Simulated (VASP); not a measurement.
# How the atoms sit in LiTaF₆

LiTaF₆ in the trigonal space group R3̄, a = 5.279 Å and c = 13.702 Å. This is the relaxed structure, by PBEsol in VASP.

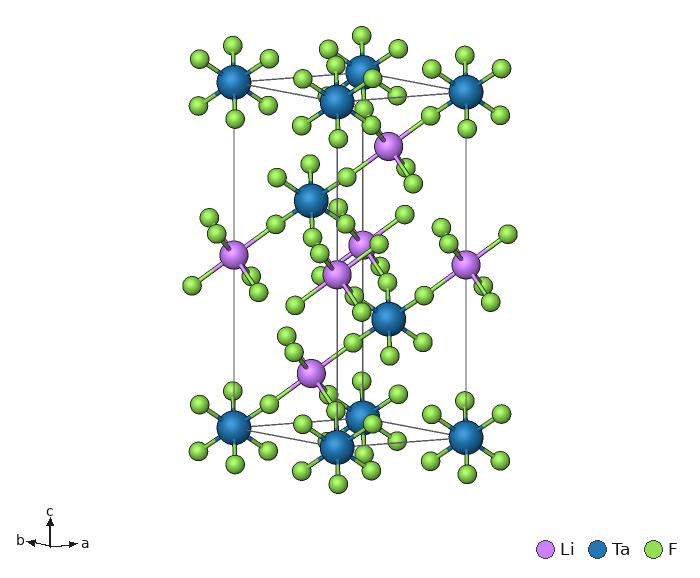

The frame is the conventional cell. Atoms beyond the cell are drawn where they complete the neighbours of those inside.

Around each Li lie six F, at the corners of an octahedron, 2.01 Å away. Each Ta has six F neighbours, 1.91 Å away, at the corners of a regular octahedron. No two LiF₆ octahedra have an atom in common. No two TaF₆ octahedra have an atom in common. Each F is bound to one Li and one Ta. The bonds link all atoms into one three-dimensional net.

With 3 formula units in a cell of 330.7 Å³ the density is 4.55 g/cm³. The run says nothing on whether this crystal structure is the stable one.

The run (VASP, cell relaxation, PBEsol, LiTaF6, 8 atoms, k-mesh 5×5×5, cutoff 520 eV) took 8.5 min on 4 MPI ranks of AMD EPYC 7R43 (Zen 3), shared host.
